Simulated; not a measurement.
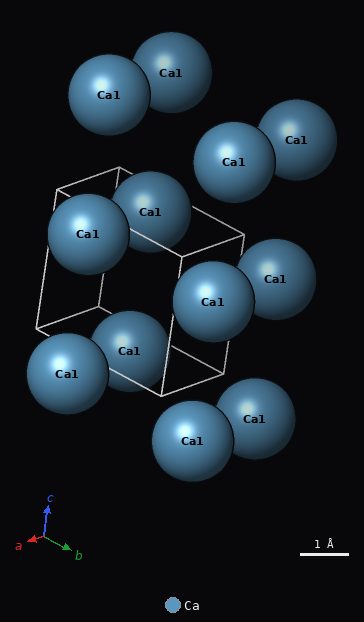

Fig. 1: The structure as given in the input (spheres-only view of the cell of the calculation, repeated 2 × 2 × 2, seen slightly off an axis; atoms are numbered from 1 in the order of the input).

**Ca: elastic-constant calculation**

Ca (1 atom in the cell), computed with DFT, LDA, PAW with the program's default frozen-core files, scalar-relativistic; elastic constants from stresses of strained cells, no spin polarisation.

The structure derives from a Materials Project entry. It belongs to a series of runs on one base structure; here: at 30 GPa, PAW files. Figures and captions count atoms from 1; the log counts them from 0 in places.

### Input
```yaml
crystal:
  lattice:
    - [-1.71760227274, 1.71760227274, 1.71693366826]
    - [1.71760227274, -1.71760227274, 1.71693366826]
    - [1.71760227274, 1.71760227274, -1.71693366826]
  atoms:
    - { symbol: Ca, position: [0.5, 0.5, 0.0] }
kpoints:
  mp_grid: { grid: [16, 16, 16] }
scf:
  occupations: { method: fermi_dirac, width: 0.1 }
hamiltonian:
  xc: lda
  pseudopotentials: { kind: paw }
elastic:
  mode: relaxed_ion
  stencil: two_point
  amplitude: 0.005
```

Hardware: 1 thread of Intel Xeon (Sapphire Rapids), 64 GiB of memory available, shared host.

Run as:
```bash
dft run input.yaml --threads 1 --pin off --max-ram 2560MiB --backend cpu --events-out ev --progress --plain --runs-dir out
```

### Output
```
Engine: dft, x86_64-unknown-linux-gnu
Pseudopotentials: kind: paw
Pseudopotential: Ca, paw, valence charge 10, recommended cutoff 420 eV (normal), Ca.paw
Functional definition: SPW92
  exchange = slater_x
  correlation = pw_c
Crystal: 1 atoms, lattice volume = 20.261 Å³
Basis set: ecut = 420 eV, 381 PW (Γ)
Bands: 9, of which v1, the nominal top of the filled ones, is band 5 counted from 1 (4 counted from 0)
Symmetry: 16 space group operations
Space group: I4/mmm (ITA 139), of the structure as read, at distance tolerance 2.7e-5 Å
k-points: 349 of 4096
Non-local potential: Ca, projectors of the file, l = 0: 3, l = 1: 2, l = 2: 2
PAW form: soft (Blöchl's): semilocal exchange-correlation on the pseudo side does not see the compensation charge
PAW frozen core: Ca, regenerated for the run's functional, and the local potential with it (the file was generated under x = pbe(κ = 0.804, μ = 0.2195149727645171), c = pbe(β = 0.06672455060314922))
PAW one-centre angular grid: Ca, 110 points (default); XC on 64 Gauss nodes
Initial density: superposition of atomic densities (neutral atoms: chi_scale 0, normalization atom), corrected by the library's trained network
Initial wavefunctions: pseudopotential atomic-orbital guess
Functional: x = slater, c = lda
SCF iter   1: F=—  HF=-1771.534949 eV  |F-HF|=—  |Δ(HF+E_count)|=         —  Δρ=5.26e-3  dr2=2.33e-3  ethr=1.77e-3  ⟨swp⟩=6.4  Hψ=25933  notcnv=0
preconditioner: auto → none  [metal: Δε(μ)=0.045 eV  Ē_g=19.950 eV  σ=0.100 eV  W_gap=0.11  n_scr=0 (ndim 8)  ℏωp=23.3 eV  f_vac=0.000  D(μ)=0.73/eV (n_scr^D=0)]
SCF iter   2: F=—  HF=-1771.534646 eV  |F-HF|=—  |Δ(HF+E_count)|=   3.03e-4  Δρ=2.88e-3  dr2=7.11e-4  ethr=2.33e-5  ⟨swp⟩=1.3  Hψ=6252  notcnv=0
SCF iter   3: F=—  HF=-1771.534861 eV  |F-HF|=—  |Δ(HF+E_count)|=   2.16e-4  Δρ=9.87e-4  dr2=1.80e-4  ethr=7.11e-6  ⟨swp⟩=2.1  Hψ=4782  notcnv=0
SCF iter   4: F=—  HF=-1771.534809 eV  |F-HF|=—  |Δ(HF+E_count)|=   5.23e-5  Δρ=6.52e-4  dr2=7.78e-5  ethr=1.80e-6  ⟨swp⟩=1.1  Hψ=3230  notcnv=0
SCF iter   5: F=—  HF=-1771.534769 eV  |F-HF|=—  |Δ(HF+E_count)|=   4.05e-5  Δρ=5.64e-5  dr2=6.60e-7  ethr=7.78e-7  ⟨swp⟩=2.0  Hψ=4906  notcnv=0
SCF iter   6: F=—  HF=-1771.534770 eV  |F-HF|=—  |Δ(HF+E_count)|=   1.21e-6  Δρ=5.22e-5  dr2=5.53e-7  ethr=6.60e-9  ⟨swp⟩=1.1  Hψ=3172  notcnv=0
SCF iter   7: F=—  HF=-1771.534770 eV  |F-HF|=—  |Δ(HF+E_count)|=   2.80e-7  Δρ=3.46e-6  dr2=2.41e-9  ethr=5.53e-9  ⟨swp⟩=2.2  Hψ=4780  notcnv=0
SCF iter   8: F=—  HF=-1771.534770 eV  |F-HF|=—  |Δ(HF+E_count)|=   1.59e-9  Δρ=2.10e-7  dr2=6.89e-12  ethr=2.41e-11  ⟨swp⟩=2.0  Hψ=4735  notcnv=0
SCF iter   9: F=-1771.534770 eV  HF=-1771.534770 eV  |F-HF|=0.00e0  |Δ(HF+E_count)|=  2.73e-12  Δρ=2.47e-8  dr2=9.39e-14  ethr=1.00e-12  ⟨swp⟩=3.1  Hψ=12453  notcnv=0
SCF 1 converged in 9 iterations: F = -1771.534770 eV  dr2 = 9.39e-14
  greatest PAW one-centre occupation: 0.997 electrons in one spin orbital (limit 2), on the Ca atom at site 0 (counted from 0), in its partial waves of l = 0
Crystal: 1 atoms, lattice volume = 20.160 Å³
Symmetry: 8 space group operations
k-points: 621 of 4096
Initial density: handed on by an earlier stage of this run
Initial wavefunctions: those handed on with the density
iter 1 solved again at ethr=2.71e-7 eV; its pass at ethr=3.10e-3 eV (dr2=2.71e-5 eV) is discarded
SCF iter   1: F=—  HF=-1771.515638 eV  |F-HF|=—  |Δ(HF+E_count)|=         —  Δρ=2.47e-4  dr2=9.40e-6  ethr=2.71e-7  ⟨swp⟩=3.1  Hψ=48609  notcnv=0
preconditioner: auto → none  [metal: Δε(μ)=0.042 eV  Ē_g=19.969 eV  σ=0.100 eV  W_gap=0.10  n_scr=0 (ndim 8)  ℏωp=23.4 eV  f_vac=0.000  D(μ)=0.73/eV (n_scr^D=0)]
SCF iter   2: F=—  HF=-1771.515636 eV  |F-HF|=—  |Δ(HF+E_count)|=   1.62e-6  Δρ=9.90e-5  dr2=1.29e-6  ethr=9.40e-8  ⟨swp⟩=2.3  Hψ=8773  notcnv=0
SCF iter   3: F=—  HF=-1771.515636 eV  |F-HF|=—  |Δ(HF+E_count)|=   9.67e-8  Δρ=2.02e-5  dr2=4.29e-8  ethr=1.29e-8  ⟨swp⟩=1.0  Hψ=5589  notcnv=0
SCF iter   4: F=—  HF=-1771.515636 eV  |F-HF|=—  |Δ(HF+E_count)|=   9.03e-9  Δρ=2.72e-6  dr2=6.10e-10  ethr=4.29e-10  ⟨swp⟩=2.1  Hψ=8503  notcnv=0
SCF iter   5: F=—  HF=-1771.515636 eV  |F-HF|=—  |Δ(HF+E_count)|=  2.06e-10  Δρ=2.11e-7  dr2=3.16e-12  ethr=6.10e-12  ⟨swp⟩=1.9  Hψ=8446  notcnv=0
SCF iter   6: F=-1771.515636 eV  HF=-1771.515636 eV  |F-HF|=6.82e-13  |Δ(HF+E_count)|=  1.36e-12  Δρ=1.87e-8  dr2=3.87e-14  ethr=1.00e-12  ⟨swp⟩=4.4  Hψ=17481  notcnv=0
SCF 2 converged in 6 iterations: F = -1771.515636 eV  dr2 = 3.87e-14
Crystal: 1 atoms, lattice volume = 20.362 Å³
iter 1 solved again at ethr=2.87e-11 eV; its pass at ethr=3.10e-3 eV (dr2=2.87e-9 eV) is discarded
SCF iter   1: F=—  HF=-1771.553565 eV  |F-HF|=—  |Δ(HF+E_count)|=         —  Δρ=7.23e-6  dr2=2.86e-9  ethr=2.87e-11  ⟨swp⟩=3.1  Hψ=46795  notcnv=0
preconditioner: auto → none  [metal: Δε(μ)=0.004 eV  Ē_g=19.939 eV  σ=0.100 eV  W_gap=0.01  n_scr=0 (ndim 8)  ℏωp=23.3 eV  f_vac=0.000  D(μ)=0.73/eV (n_scr^D=0)]
SCF iter   2: F=—  HF=-1771.553565 eV  |F-HF|=—  |Δ(HF+E_count)|=   2.90e-9  Δρ=3.42e-6  dr2=3.93e-10  ethr=2.86e-11  ⟨swp⟩=2.6  Hψ=8785  notcnv=0
SCF iter   3: F=—  HF=-1771.553565 eV  |F-HF|=—  |Δ(HF+E_count)|=   1.12e-9  Δρ=7.78e-7  dr2=2.23e-11  ethr=3.93e-12  ⟨swp⟩=1.0  Hψ=5589  notcnv=0
SCF iter   4: F=-1771.553565 eV  HF=-1771.553565 eV  |F-HF|=4.55e-13  |Δ(HF+E_count)|=  6.23e-11  Δρ=1.85e-8  dr2=3.99e-14  ethr=1.00e-12  ⟨swp⟩=3.8  Hψ=20687  notcnv=0
SCF 3 converged in 4 iterations: F = -1771.553565 eV  dr2 = 3.99e-14
iter 1 solved again at ethr=2.70e-7 eV; its pass at ethr=3.10e-3 eV (dr2=2.70e-5 eV) is discarded
SCF iter   1: F=—  HF=-1771.515631 eV  |F-HF|=—  |Δ(HF+E_count)|=         —  Δρ=2.47e-4  dr2=9.40e-6  ethr=2.70e-7  ⟨swp⟩=3.1  Hψ=27353  notcnv=0
preconditioner: auto → none  [metal: Δε(μ)=0.043 eV  Ē_g=19.969 eV  σ=0.100 eV  W_gap=0.11  n_scr=0 (ndim 8)  ℏωp=23.4 eV  f_vac=0.000  D(μ)=0.73/eV (n_scr^D=0)]
SCF iter   2: F=—  HF=-1771.515629 eV  |F-HF|=—  |Δ(HF+E_count)|=   2.01e-6  Δρ=9.90e-5  dr2=1.29e-6  ethr=9.40e-8  ⟨swp⟩=2.3  Hψ=4927  notcnv=0
SCF iter   3: F=—  HF=-1771.515629 eV  |F-HF|=—  |Δ(HF+E_count)|=   2.78e-7  Δρ=2.02e-5  dr2=4.30e-8  ethr=1.29e-8  ⟨swp⟩=1.0  Hψ=3141  notcnv=0
SCF iter   4: F=—  HF=-1771.515629 eV  |F-HF|=—  |Δ(HF+E_count)|=   9.07e-9  Δρ=2.72e-6  dr2=6.10e-10  ethr=4.30e-10  ⟨swp⟩=2.1  Hψ=4758  notcnv=0
SCF iter   5: F=—  HF=-1771.515629 eV  |F-HF|=—  |Δ(HF+E_count)|=  2.06e-10  Δρ=2.13e-7  dr2=3.21e-12  ethr=6.10e-12  ⟨swp⟩=1.9  Hψ=4723  notcnv=0
SCF iter   6: F=-1771.515629 eV  HF=-1771.515629 eV  |F-HF|=4.55e-13  |Δ(HF+E_count)|=  6.82e-13  Δρ=2.03e-8  dr2=4.62e-14  ethr=1.00e-12  ⟨swp⟩=4.4  Hψ=9860  notcnv=0
SCF 4 converged in 6 iterations: F = -1771.515629 eV  dr2 = 4.62e-14
iter 1 solved again at ethr=2.85e-11 eV; its pass at ethr=3.10e-3 eV (dr2=2.85e-9 eV) is discarded
SCF iter   1: F=—  HF=-1771.553572 eV  |F-HF|=—  |Δ(HF+E_count)|=         —  Δρ=7.22e-6  dr2=2.86e-9  ethr=2.85e-11  ⟨swp⟩=3.1  Hψ=26338  notcnv=0
preconditioner: auto → none  [metal: Δε(μ)=0.003 eV  Ē_g=19.939 eV  σ=0.100 eV  W_gap=0.01  n_scr=0 (ndim 8)  ℏωp=23.3 eV  f_vac=0.000  D(μ)=0.73/eV (n_scr^D=0)]
SCF iter   2: F=—  HF=-1771.553572 eV  |F-HF|=—  |Δ(HF+E_count)|=   2.88e-9  Δρ=3.42e-6  dr2=3.92e-10  ethr=2.85e-11  ⟨swp⟩=2.6  Hψ=4936  notcnv=0
SCF iter   3: F=—  HF=-1771.553572 eV  |F-HF|=—  |Δ(HF+E_count)|=   1.12e-9  Δρ=7.78e-7  dr2=2.23e-11  ethr=3.92e-12  ⟨swp⟩=1.0  Hψ=3141  notcnv=0
SCF iter   4: F=-1771.553572 eV  HF=-1771.553572 eV  |F-HF|=0.00e0  |Δ(HF+E_count)|=  6.23e-11  Δρ=1.86e-8  dr2=4.06e-14  ethr=1.00e-12  ⟨swp⟩=3.8  Hψ=11620  notcnv=0
SCF 5 converged in 4 iterations: F = -1771.553572 eV  dr2 = 4.06e-14
Symmetry: 4 space group operations
k-points: 1098 of 4096
iter 1 solved again at ethr=1.03e-7 eV; its pass at ethr=3.10e-3 eV (dr2=1.03e-5 eV) is discarded
SCF iter   1: F=—  HF=-1771.534700 eV  |F-HF|=—  |Δ(HF+E_count)|=         —  Δρ=1.34e-4  dr2=1.49e-6  ethr=1.03e-7  ⟨swp⟩=3.4  Hψ=84837  notcnv=0
preconditioner: auto → none  [metal: Δε(μ)=0.002 eV  Ē_g=19.958 eV  σ=0.100 eV  W_gap=0.01  n_scr=0 (ndim 8)  ℏωp=23.3 eV  f_vac=0.000  D(μ)=0.73/eV (n_scr^D=0)]
SCF iter   2: F=—  HF=-1771.534701 eV  |F-HF|=—  |Δ(HF+E_count)|=   7.13e-7  Δρ=6.74e-5  dr2=3.86e-7  ethr=1.49e-8  ⟨swp⟩=1.0  Hψ=9882  notcnv=0
SCF iter   3: F=—  HF=-1771.534701 eV  |F-HF|=—  |Δ(HF+E_count)|=   1.51e-7  Δρ=1.06e-6  dr2=6.25e-11  ethr=3.86e-9  ⟨swp⟩=1.0  Hψ=9882  notcnv=0
SCF iter   4: F=—  HF=-1771.534701 eV  |F-HF|=—  |Δ(HF+E_count)|=  9.09e-12  Δρ=2.79e-7  dr2=4.75e-12  ethr=6.25e-13 (applied; sched 1.00e-12)  ⟨swp⟩=2.1  Hψ=15867  notcnv=0
SCF iter   5: F=—  HF=-1771.534701 eV  |F-HF|=—  |Δ(HF+E_count)|=    0.00e0  Δρ=6.68e-8  dr2=4.07e-13  ethr=4.75e-14 (applied; sched 1.00e-12)  ⟨swp⟩=2.0  Hψ=15370  notcnv=0
SCF iter   6: F=-1771.534701 eV  HF=-1771.534701 eV  |F-HF|=4.55e-13  |Δ(HF+E_count)|=  4.55e-13  Δρ=8.77e-9  dr2=3.11e-15  ethr=1.00e-12  ⟨swp⟩=4.0  Hψ=30010  notcnv=0
SCF 6 converged in 6 iterations: F = -1771.534701 eV  dr2 = 3.11e-15
iter 1 solved again at ethr=5.67e-12 eV; its pass at ethr=3.10e-3 eV (dr2=5.67e-10 eV) is discarded
SCF iter   1: F=—  HF=-1771.534701 eV  |F-HF|=—  |Δ(HF+E_count)|=         —  Δρ=4.22e-6  dr2=6.23e-10  ethr=5.67e-12  ⟨swp⟩=3.0  Hψ=82968  notcnv=0
SCF iter   2: F=—  HF=-1771.534701 eV  |F-HF|=—  |Δ(HF+E_count)|=   1.44e-9  Δρ=2.01e-6  dr2=7.92e-11  ethr=5.67e-12  ⟨swp⟩=2.3  Hψ=15507  notcnv=0
SCF iter   3: F=—  HF=-1771.534701 eV  |F-HF|=—  |Δ(HF+E_count)|=  5.01e-10  Δρ=4.12e-7  dr2=3.02e-12  ethr=7.92e-13 (applied; sched 1.00e-12)  ⟨swp⟩=1.1  Hψ=9959  notcnv=0
SCF iter   4: F=-1771.534701 eV  HF=-1771.534701 eV  |F-HF|=0.00e0  |Δ(HF+E_count)|=  2.32e-11  Δρ=3.68e-8  dr2=4.81e-14  ethr=1.00e-12  ⟨swp⟩=2.7  Hψ=36117  notcnv=0
SCF 7 converged in 4 iterations: F = -1771.534701 eV  dr2 = 4.81e-14
iter 1 solved again at ethr=1.03e-7 eV; its pass at ethr=3.10e-3 eV (dr2=1.03e-5 eV) is discarded
SCF iter   1: F=—  HF=-1771.534700 eV  |F-HF|=—  |Δ(HF+E_count)|=         —  Δρ=1.34e-4  dr2=1.49e-6  ethr=1.03e-7  ⟨swp⟩=3.3  Hψ=47976  notcnv=0
preconditioner: auto → none  [metal: Δε(μ)=0.004 eV  Ē_g=19.958 eV  σ=0.100 eV  W_gap=0.01  n_scr=0 (ndim 8)  ℏωp=23.3 eV  f_vac=0.000  D(μ)=0.73/eV (n_scr^D=0)]
SCF iter   2: F=—  HF=-1771.534701 eV  |F-HF|=—  |Δ(HF+E_count)|=   5.18e-7  Δρ=6.74e-5  dr2=3.86e-7  ethr=1.49e-8  ⟨swp⟩=1.0  Hψ=5589  notcnv=0
SCF iter   3: F=—  HF=-1771.534701 eV  |F-HF|=—  |Δ(HF+E_count)|=   1.51e-7  Δρ=1.05e-6  dr2=6.21e-11  ethr=3.86e-9  ⟨swp⟩=1.0  Hψ=5589  notcnv=0
SCF iter   4: F=—  HF=-1771.534701 eV  |F-HF|=—  |Δ(HF+E_count)|=  8.64e-12  Δρ=2.80e-7  dr2=4.75e-12  ethr=6.21e-13 (applied; sched 1.00e-12)  ⟨swp⟩=2.1  Hψ=8990  notcnv=0
SCF iter   5: F=—  HF=-1771.534701 eV  |F-HF|=—  |Δ(HF+E_count)|=  6.82e-13  Δρ=6.67e-8  dr2=4.10e-13  ethr=4.75e-14 (applied; sched 1.00e-12)  ⟨swp⟩=2.0  Hψ=8687  notcnv=0
SCF iter   6: F=-1771.534701 eV  HF=-1771.534701 eV  |F-HF|=0.00e0  |Δ(HF+E_count)|=  2.27e-13  Δρ=8.62e-9  dr2=3.06e-15  ethr=1.00e-12  ⟨swp⟩=4.0  Hψ=16967  notcnv=0
SCF 8 converged in 6 iterations: F = -1771.534701 eV  dr2 = 3.06e-15
iter 1 solved again at ethr=5.62e-12 eV; its pass at ethr=3.10e-3 eV (dr2=5.62e-10 eV) is discarded
SCF iter   1: F=—  HF=-1771.534701 eV  |F-HF|=—  |Δ(HF+E_count)|=         —  Δρ=4.23e-6  dr2=6.20e-10  ethr=5.62e-12  ⟨swp⟩=3.0  Hψ=46925  notcnv=0
SCF iter   2: F=—  HF=-1771.534701 eV  |F-HF|=—  |Δ(HF+E_count)|=   1.46e-9  Δρ=2.01e-6  dr2=7.93e-11  ethr=5.62e-12  ⟨swp⟩=2.3  Hψ=8766  notcnv=0
SCF iter   3: F=—  HF=-1771.534701 eV  |F-HF|=—  |Δ(HF+E_count)|=  5.05e-10  Δρ=4.09e-7  dr2=3.00e-12  ethr=7.93e-13 (applied; sched 1.00e-12)  ⟨swp⟩=1.1  Hψ=5661  notcnv=0
SCF iter   4: F=-1771.534701 eV  HF=-1771.534701 eV  |F-HF|=0.00e0  |Δ(HF+E_count)|=  2.27e-11  Δρ=3.67e-8  dr2=4.76e-14  ethr=1.00e-12  ⟨swp⟩=2.7  Hψ=20413  notcnv=0
SCF 9 converged in 4 iterations: F = -1771.534701 eV  dr2 = 4.76e-14
SCF converged after 9 iterations
Free energy (F): -1771.534770 eV
Harris-Foulkes:  -1771.534770 eV  (|F-HF|=0.00e0)
Internal energy: -1771.510412 eV  (E = F + TS)
E sigma→0 (E₀):  -1771.522591 eV
Entropy (-TS):   -0.024357 eV (-24.357 meV/atom)
Fermi energy:    11.649944 eV
--- Per-component energies (eV) ---
  E_band       = -94.332835
  E_kinetic    = 285.891520
  E_local      = -609.179798  (includes V_loc(G=0)·N_el)
  E_nonlocal   = 68.892169
  E_hartree    = 200.085606
  E_xc         = -137.858251
  E_vxc        = -173.467813  (∫ρ·V_xc dr)
  E_paw        = -816.781266  (= ΣΔE_a)
  E_vpaw       = -66.640128  (= ΣTr[D̂ρ^β])
  E_aug_tail   = -0.000005  (compensation charges beyond the density's cutoff)
  E_ewald      = -762.843552
  E_core_change = 0.283166  (= ΣΔE_core)
  E_smearing   = -0.024357  (= −TS)
  E_closure    = 0.000000  (closes the sum)
  Σ components = -1771.534770   (vs F -1771.534770, Δ=0.00e0)
--- Forces (eV/Å), atoms counted from 1 ---
  atom   1  Ca     0.00000000    -0.00000000    -0.00000000
  max |Σ_I F_I| component: 9.47e-30 eV/Å
--- Stress (GPa, compression-positive) ---
       29.992038       0.000000      -0.000000
        0.000000      29.992038      -0.000000
       -0.000000       0.000000      30.002808
  P = ⅓ Tr σ = 29.9956 GPa (299.956 kbar)
--- Band table (eV; the first three rows and the last of 349) ---
  k-point 0: bands = ["-28.6505", "-9.1561", "-9.1561", "-9.1561", "7.0847", "14.8756", "14.8794", "14.8794", "17.0716"]
  k-point 1: bands = ["-28.6385", "-9.2188", "-9.1731", "-9.1570", "7.2300", "14.7783", "14.8305", "15.0062", "16.9265"]
  k-point 2: bands = ["-28.6043", "-9.3941", "-9.2211", "-9.1597", "7.6451", "14.5064", "14.6329", "15.3796", "16.6712"]
  k-point 348: bands = ["-28.1148", "-10.1091", "-10.1091", "-10.1080", "10.3605", "10.3621", "19.0627", "19.0627", "19.0637"]
--- Elastic constants: 4 strain directions × 2 members + reference (group order 16) ---
  dense FFT box of the reference and of every strained cell: 20×20×20
  strains applied: 11, 33, 23, 12; error gains: componentwise 1.00 (the most a stress slope's error grows in a printed constant), spectral 1.41 (1 for all six strains in a standard setting)
  C = ∂σ_k/∂η_j (tension-positive GPa; Voigt order 11 22 33 23 13 12):
       107.007     79.402     79.379      0.000      0.000      0.000
        79.402    107.007     79.379     -0.000      0.000      0.000
        79.389     79.389    107.061      0.000      0.000     -0.000
         0.000      0.000      0.000     28.425      0.000      0.000
         0.000      0.000      0.000      0.000     28.425      0.000
         0.000      0.000      0.000      0.000      0.000     28.496
  reference stress σ⁰ (GPa):    -29.992    -29.992    -30.003     -0.000      0.000     -0.000
  C* (energy form; C + prestress term) asymmetry max|C*_kj − C*_jk| = 9.879e-4 GPa — a small one proves nothing (zero by symmetry where the batch's group is 432, −43m or m−3m); a large one is finite-difference/SCF noise where every solve meets its electron count
  moduli (Voigt/Reuss/Hill, GPa): K = 88.60/88.60/88.60   G = 22.60/19.98/21.29   E = 59.13   ν = 0.389
  mechanically stable: yes (min eigenvalue of sym C = 27.60 GPa)
  strain η (Voigt 11):  stress-route row diagonal C_11 = 107.01 GPa, energy-path curvature d²(F+E_count+ΔE)/dδ²/Ω₀ = 107.00 GPa
         δ    σ_11 (GPa)             F (eV)   n_scf  n_hpsi   n_pw
    -5.000e-3     -30.5322       -1771.5156359       6  104971    410   relax 0 steps, max|allowed force component| 0.00e0 eV/Å
     5.000e-3     -29.4622       -1771.5535654       4   89424    420   relax 0 steps, max|allowed force component| 0.00e0 eV/Å
  strain η (Voigt 33):  stress-route row diagonal C_33 = 107.06 GPa, energy-path curvature d²(F+E_count+ΔE)/dδ²/Ω₀ = 107.06 GPa
         δ    σ_33 (GPa)             F (eV)   n_scf  n_hpsi   n_pw
    -5.000e-3     -30.5433       -1771.5156289       6   59010    410   relax 0 steps, max|allowed force component| 0.00e0 eV/Å
     5.000e-3     -29.4727       -1771.5535722       4   50265    420   relax 0 steps, max|allowed force component| 0.00e0 eV/Å
  strain η (Voigt 23):  stress-route row diagonal C_44 = 28.42 GPa, energy-path curvature d²(F+E_count+ΔE)/dδ²/Ω₀ = 43.42 GPa
         δ    σ_23 (GPa)             F (eV)   n_scf  n_hpsi   n_pw
    -5.000e-3      -0.1421       -1771.5347012       6  179216    420   relax 0 steps, max|allowed force component| 0.00e0 eV/Å
     5.000e-3       0.1421       -1771.5347012       4  157933    420   relax 0 steps, max|allowed force component| 0.00e0 eV/Å
  strain η (Voigt 12):  stress-route row diagonal C_66 = 28.50 GPa, energy-path curvature d²(F+E_count+ΔE)/dδ²/Ω₀ = 43.49 GPa
         δ    σ_12 (GPa)             F (eV)   n_scf  n_hpsi   n_pw
    -5.000e-3      -0.1425       -1771.5347011       6  101352    420   relax 0 steps, max|allowed force component| 0.00e0 eV/Å
     5.000e-3       0.1425       -1771.5347011       4   89335    420   relax 0 steps, max|allowed force component| 0.00e0 eV/Å
```

### File elastic.tsv
```
# convention: tension-positive GPa; Voigt order 11 22 33 23 13 12; engineering shear strains; stresses and constants hold the Pulay correction, whose part of sigma0, of c and of each member's stress the lines and columns named pulay_correction_..._gpa give (of
# sigma0_gpa = -2.9992038263e1 -2.9992038263e1 -3.0002808423e1 -1.3896667098e-16 1.3896667098e-16 -0.0000000000e0
# pulay_correction_sigma0_gpa = -6.7151677161e-3 -6.7151677161e-3 -6.7058724034e-3 -1.0602315596e-21 -0.0000000000e0 5.3011577981e-22
# c_energy_asymmetry_gpa = 9.8785609508e-4
# group_order = 16
# error_gain_componentwise = 1.0000000000e0	error_gain_spectral = 1.4142135624e0
# k_voigt_gpa = 8.8601576503e1	k_reuss_gpa = 8.8601572881e1	k_hill_gpa = 8.8601574692e1
# g_voigt_gpa = 2.2595998157e1	g_reuss_gpa = 1.9984059741e1	g_hill_gpa = 2.1290028949e1
# youngs_gpa = 5.9133685421e1	poisson = 3.8876479599e-1
# min_eigenvalue_gpa = 2.7604529383e1	stable = true
# k	c_k1_gpa	c_k2_gpa	c_k3_gpa	c_k4_gpa	c_k5_gpa	c_k6_gpa	c_energy_k1_gpa	c_energy_k2_gpa	c_energy_k3_gpa	c_energy_k4_gpa	c_energy_k5_gpa	c_energy_k6_gpa	pulay_correction_c_k1_gpa	pulay_correction_c_k2_gpa	pulay_correction_c_k3_gpa	pulay_correction_c_k4_gpa	pu
```

### Results in brief

```csv
quantity,value
outcome,converged
space group (tolerance 0.01 Å),Im-3m (229)
electrons treated,10
free energy,−1771.5348 eV
Fermi energy,11.650 eV
pressure,30.00 GPa
largest force (length of the vector),under 0.001 eV/Å
wall time,39 s
peak memory,0.54 GiB
```

### Notes

The cell is under a pressure of 30 GPa at this level, so it is not at its equilibrium volume.
